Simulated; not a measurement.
# Infrared and Raman spectrum of ZrO₂ from first principles

ZrO₂ in the tetragonal space group P4₂/nmc, a = 3.558 Å and c = 5.113 Å. Zone-centre modes computed with LDA by linear response (a plane-wave cutoff of 420 eV and 8 × 8 × 6 k-points), at the computed lattice constants. Each line is drawn with a width of 12 cm⁻¹, chosen for the plot; the lines are those of transverse modes, and the longitudinal ones of polar modes lie higher.

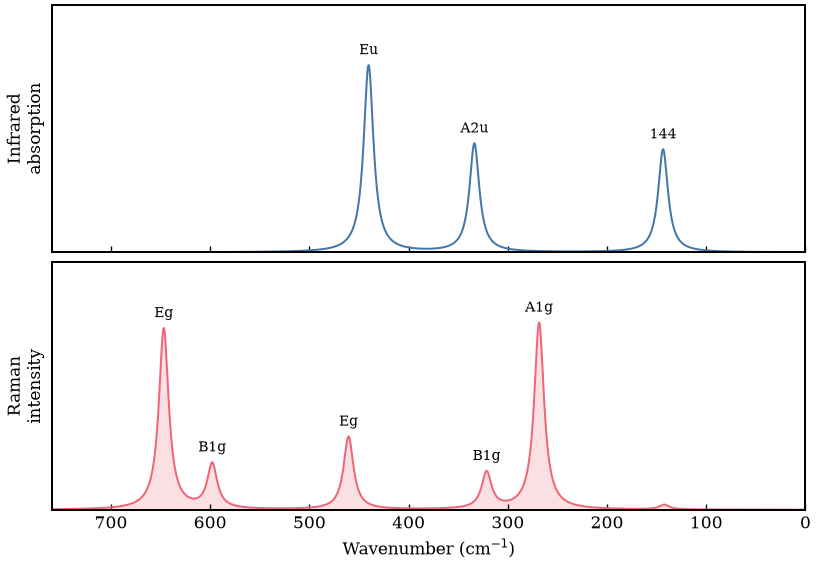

The primitive cell has six atoms, so there are 15 optical modes at the zone centre; they fall on ten frequencies. In the infrared spectrum the Eu mode at 440.4 cm⁻¹ is the strongest. The strongest Raman line is the A1g one at 268.5 cm⁻¹. No mode appears in both spectra, as must be in a crystal with inversion symmetry. The mode at 660 cm⁻¹ has next to no strength in either spectrum.

```
frequency (cm⁻¹)  modes  infrared (strongest = 100)  Raman (strongest = 100)
           142.3      2                           0                      2.5
           143.5      2                          55                        0
           268.5      1                           0                      100
           321.4      1                           0                       19
           333.7      1                          58                        0
           440.4      2                         100                        0
           460.6      2                           0                       39
           598.0      1                           0                       24
           646.8      2                           0                       97
           660.0      1                           0                        0
```

Pure ZrO₂ takes this form only at high temperature.

Measured cost: 2.3 min on 8 threads of Arm Neoverse V1, shared host (DFPT phonons and Raman tensors, LDA, ZrO2, 6 atoms, k-mesh 8×8×6, cutoff 420 eV).
